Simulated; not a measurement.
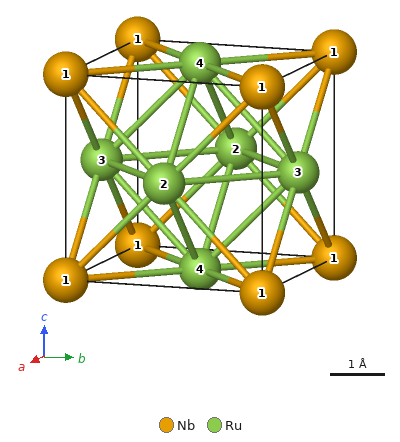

Figure 1. The input geometry (ball-and-stick view of the cell of the calculation, seen slightly off an axis; atoms are numbered from 1 in the order of the input). An atom can appear more than once, as a periodic image. Near neighbours in the periodic cell (some may lie outside the picture): Nb has 12 Ru at 2.74 Å; Ru has 4 Nb at 2.74 Å and 8 Ru at 2.74 Å.

## NbRu3: single-point calculation

System: NbRu3 (4 atoms in the cell).
Method: DFT, PBE, plane waves, PAW, no spin polarisation.

The structure derives from an entry of the Crystallography Open Database. Figures and captions count atoms from 1; the log counts them from 0 in places.

The input:
```yaml
crystal:
  lattice:
    - [3.88000062, 0.0, 0.0]
    - [0.0, 3.88000062, 0.0]
    - [0.0, 0.0, 3.88000062]
  atoms:
    - { symbol: Nb, position: [0.0, 0.0, 0.0] }
    - { symbol: Ru, position: [0.0, 0.5, 0.5] }
    - { symbol: Ru, position: [0.5, 0.0, 0.5] }
    - { symbol: Ru, position: [0.5, 0.5, 0.0] }
basis:
  ecutwfc: 420
  ecutrho_ratio: 4
kpoints:
  mp_grid: { grid: [3, 3, 3] }
hamiltonian:
  xc: pbe
scf:
  occupations: { method: gaussian, width: 0.05 }
  mixing: { algorithm: broyden, beta: 0.05 }
output:
  forces: true
  stress: true
```

Machine: 4 threads of Arm Neoverse V1, 24 GiB of memory available, shared host.

Command:
```bash
dft run input.yaml --threads 4 --pin off --max-ram 9216MiB --backend cpu --events-out ev --progress --plain --runs-dir out
```

Output:
```
Engine: dft, aarch64-unknown-linux-gnu
Pseudopotentials: kind: paw
Pseudopotential: Nb, paw, valence charge 13, recommended cutoff 420 eV (normal), Nb.paw
Pseudopotential: Ru, paw, valence charge 16, recommended cutoff 420 eV (normal), Ru.paw
Functional definition: PBE
  parameter kappa = 0.804
  parameter beta = 0.06672455060314922
  exchange = pbe_x(kappa = kappa, mu = beta*pi^2/3)
  correlation = pbe_c(beta = beta)
Crystal: 4 atoms, lattice volume = 58.411 Å³
Basis set: ecut = 420 eV, 1189 PW (Γ), exchange–correlation on 54×54×54 points (8 copies of the dense FFT grid, shifted against one another)
Bands: 37, of which v1, the nominal top of the filled ones, is band 31 counted from 1 (30 counted from 0)
Symmetry: 48 space group operations
Space group: Pm-3m (ITA 221), of the structure as read, at distance tolerance 3.9e-5 Å
k-points: 4 of 27
Non-local potential: Nb, projectors of the file, l = 0: 3, l = 1: 2, l = 2: 2, l = 3: 1
Non-local potential: Ru, projectors of the file, l = 0: 3, l = 1: 2, l = 2: 2, l = 3: 1
PAW form: soft (Blöchl's): semilocal exchange-correlation on the pseudo side does not see the compensation charge
PAW one-centre angular grid: Nb, 590 points (default); XC on 64 Gauss nodes
PAW one-centre angular grid: Ru, 590 points (default); XC on 64 Gauss nodes
Initial density: superposition of atomic densities (neutral atoms: chi_scale 0, normalization atom), corrected by the library's trained network
Initial wavefunctions: pseudopotential atomic-orbital guess
Functional: x = pbe(κ = 0.804, μ = 0.2195149727645171), c = pbe(β = 0.06672455060314922)
SCF iter   1: F=—  HF=-22189.038126 eV  |F-HF|=—  |Δ(HF+E_count)|=         —  Δρ=1.36e-2  dr2=1.05e-1  ethr=1.77e-3  ⟨swp⟩=5.2  Hψ=487  notcnv=0
preconditioner: auto → Resta (q_TF=auto, 2.748 Å⁻¹)  ε∞=33.4  [insulator: Δε(μ)=0.404 eV  Ē_g=4.594 eV  σ=0.050 eV  W_gap=0.63  n_scr=18 (ndim 8)  ℏωp=26.2 eV  f_vac=0.000  D(μ)=9.54/eV (n_scr^D=170)  ε∞_Penn≈33.4]
SCF iter   2: F=—  HF=-22189.037085 eV  |F-HF|=—  |Δ(HF+E_count)|=   1.04e-3  Δρ=1.26e-2  dr2=8.56e-2  ethr=1.73e-4  ⟨swp⟩=1.2  Hψ=182  notcnv=0  κ⁻¹=1.0e0(r=1)
SCF iter   3: F=—  HF=-22189.028086 eV  |F-HF|=—  |Δ(HF+E_count)|=   9.00e-3  Δρ=6.38e-3  dr2=1.05e-2  ethr=1.40e-4  ⟨swp⟩=2.0  Hψ=201  notcnv=0  κ⁻¹=8.8e-5(r=2)
automatic band count: iteration 3 solves 36 bands in place of 37: the levels show a gap, and the empty bands left out lie too high to hold charge; the band table lists the bands solved (type scf.n_extra_bands for more)
SCF iter   4: F=—  HF=-22189.027806 eV  |F-HF|=—  |Δ(HF+E_count)|=   2.79e-4  Δρ=6.36e-3  dr2=7.71e-3  ethr=1.73e-5  ⟨swp⟩=1.0  Hψ=137  notcnv=0  κ⁻¹=7.2e-5(r=3)
SCF iter   5: F=—  HF=-22189.027285 eV  |F-HF|=—  |Δ(HF+E_count)|=   5.22e-4  Δρ=3.30e-3  dr2=1.04e-2  ethr=1.26e-5  ⟨swp⟩=2.2  Hψ=188  notcnv=0  κ⁻¹=3.6e-5(r=4)
SCF iter   6: F=—  HF=-22189.026343 eV  |F-HF|=—  |Δ(HF+E_count)|=   9.42e-4  Δρ=1.14e-3  dr2=6.34e-4  ethr=1.26e-5  ⟨swp⟩=2.0  Hψ=184  notcnv=0  κ⁻¹=1.3e-6(r=5)
SCF iter   7: F=—  HF=-22189.026354 eV  |F-HF|=—  |Δ(HF+E_count)|=   1.07e-5  Δρ=1.16e-3  dr2=7.44e-4  ethr=1.04e-6  ⟨swp⟩=1.0  Hψ=137  notcnv=0  κ⁻¹=1.3e-6(r=6)
SCF iter   8: F=—  HF=-22189.026287 eV  |F-HF|=—  |Δ(HF+E_count)|=   6.64e-5  Δρ=2.49e-4  dr2=1.56e-5  ethr=1.04e-6  ⟨swp⟩=2.0  Hψ=164  notcnv=0  κ⁻¹=2.6e-7(r=7)
SCF iter   9: F=—  HF=-22189.026273 eV  |F-HF|=—  |Δ(HF+E_count)|=   1.43e-5  Δρ=2.65e-4  dr2=2.78e-5  ethr=2.55e-8  ⟨swp⟩=2.2  Hψ=220  notcnv=0  defer=1  κ⁻¹=5.3e-8(r=8)
SCF iter  10: F=—  HF=-22189.026277 eV  |F-HF|=—  |Δ(HF+E_count)|=   4.48e-6  Δρ=2.14e-4  dr2=3.10e-5  ethr=2.55e-8  ⟨swp⟩=1.8  Hψ=144  notcnv=0  defer=1  κ⁻¹=3.5e-8(r=8)
SCF iter  11: F=—  HF=-22189.026276 eV  |F-HF|=—  |Δ(HF+E_count)|=   1.88e-6  Δρ=3.53e-5  dr2=4.99e-7  ethr=2.55e-8  ⟨swp⟩=2.0  Hψ=186  notcnv=0  defer=1  κ⁻¹=8.4e-9(r=8)
SCF iter  12: F=—  HF=-22189.026276 eV  |F-HF|=—  |Δ(HF+E_count)|=   3.01e-7  Δρ=3.43e-5  dr2=1.20e-6  ethr=8.19e-10  ⟨swp⟩=2.0  Hψ=239  notcnv=0  defer=1  κ⁻¹=7.0e-9(r=8)
SCF iter  13: F=-22189.026276 eV  HF=-22189.026276 eV  |F-HF|=5.04e-9  |Δ(HF+E_count)|=   1.22e-7  Δρ=1.26e-5  dr2=4.59e-8  ethr=1.64e-10  ⟨swp⟩=3.0  Hψ=506  notcnv=0
SCF 1 converged in 13 iterations: F = -22189.026276 eV  dr2 = 4.59e-8
  greatest PAW one-centre occupation: 0.998 electrons in one spin orbital (limit 2), on the Nb atom at site 0 (counted from 0), in its partial waves of l = 0
```

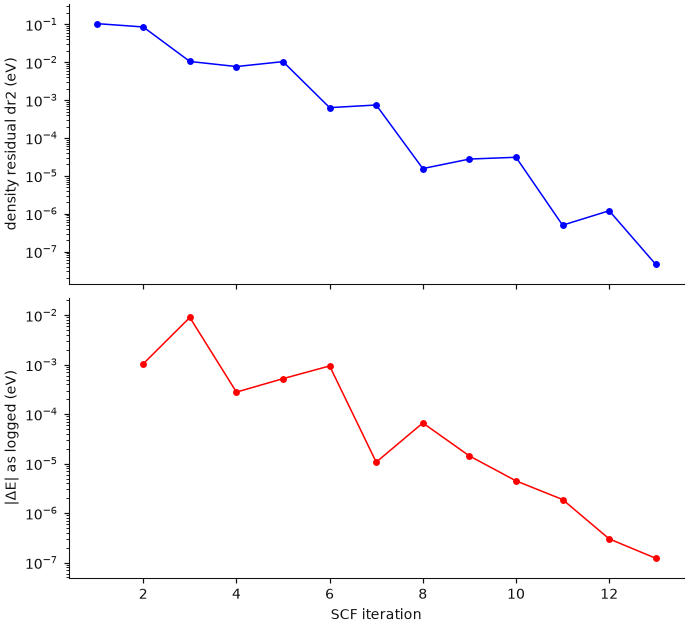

Figure 2. Convergence of the self-consistent field: density residual dr2 and size of the energy change against the SCF iteration. The residual comes down, with one marked jump up, by a factor of about 2.5, at step 12.

```
SCF converged after 13 iterations
Stability not checked: this state was not tested for a lower state beside it, because the mixer in use, unlike msr1, does not test its closes by its own steps (another_mixer; see scf.mixing.algorithm and scf.lower_state_search)
Free energy (F): -22189.026276 eV
Harris-Foulkes:  -22189.026276 eV  (|F-HF|=5.04e-9)
Internal energy: -22189.013246 eV  (E = F + TS)
E sigma→0 (E₀):  -22189.019761 eV
Entropy (-TS):   -0.013029 eV (-3.257 meV/atom)
Fermi energy:    21.585183 eV
--- Per-component energies (eV) ---
  E_band       = -246.360218
  E_kinetic    = 1940.515413
  E_local      = -4632.139198  (includes V_loc(G=0)·N_el)
  E_nonlocal   = 1148.225402
  E_hartree    = 1501.229144
  E_xc         = -748.478277
  E_vxc        = -932.303515  (∫ρ·V_xc dr)
  E_paw        = -13455.760157  (= ΣΔE_a)
  E_vpaw       = -773.127471  (= ΣTr[D̂ρ^β])
  E_aug_tail   = -0.000508  (compensation charges beyond the density's cutoff)
  E_ewald      = -7942.605067
  E_smearing   = -0.013029  (= −TS)
  E_closure    = -0.000000  (closes the sum)
  Σ components = -22189.026276   (vs F -22189.026276, Δ=0.00e0)
--- Forces (eV/Å), atoms counted from 1 ---
  atom   1  Nb    -0.00000000     0.00000000     0.00000000
  atom   2  Ru     0.00000000     0.00000000     0.00000000
  atom   3  Ru     0.00000000    -0.00000000     0.00000000
  atom   4  Ru     0.00000000    -0.00000000     0.00000000
  max |Σ_I F_I| component: 1.00e-28 eV/Å
--- Stress (GPa, compression-positive) ---
        2.600215       0.000000      -0.000000
        0.000000       2.600215       0.000000
        0.000000       0.000000       2.600215
  P = ⅓ Tr σ = 2.6002 GPa (26.002 kbar)
```

Summary:

- outcome: converged
- space group (tolerance 0.01 Å): Pm-3m (221)
- electrons treated: 61
- free energy: −22189.0263 eV
- Fermi energy: 21.585 eV
- pressure: 2.60 GPa
- largest force (length of the vector): under 0.001 eV/Å
- peak memory: 0.3 GiB

Settings chosen away from the usual ones: kpoints.mp_grid.grid = [3, 3, 3], scf.mixing.algorithm = "broyden", scf.mixing.beta = 0.05. These settings are looser than, or depart from, a standard set-up, so the numbers are not reference values for this system.

The run behind this (4 atoms in its input) needed 0.5 s of wall time on 4 threads of Arm Neoverse V1. The machine was shared, so the time is rough. The program was a development build.
